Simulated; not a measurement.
# Magnetic order in a calculation of Sr₂MnO₄

Sr₂MnO₄ (space group I4/mmm, No. 139). Collinear spins, PBEsol+U. Red arrows stand for moments up, blue ones for moments down; the arrows' direction in space is only a way to draw them. Other atoms are drawn small. Thin lines mark a cell that repeats in the calculation.

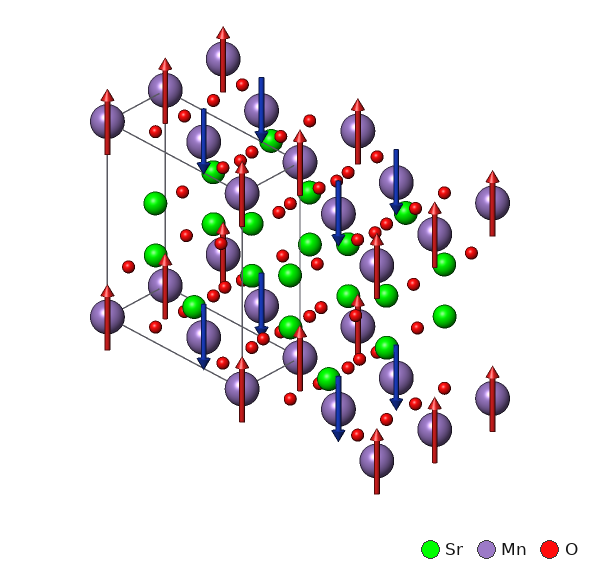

The Mn atoms carry 2.62 μB each, as the program attributes them to the atoms. Counted once each, as many moments point up as down, so the order is antiferromagnetic; the picture shows some atoms more than once. Seen from any one Mn atom, all four Mn at 3.79 Å are antiparallel; all four Mn at 5.36 Å are parallel; of the 8 Mn at 6.80 Å, 4 are parallel and 4 antiparallel. One run doesn't tell whether another order has a lower energy.

Cost of the run (SCF, PBEsol+U, spin-polarised, Sr2MnO4, 14 atoms, k-mesh 12×12×6, cutoff 420 eV): 67 s of wall time on 4 threads of Arm Neoverse V1, shared host.
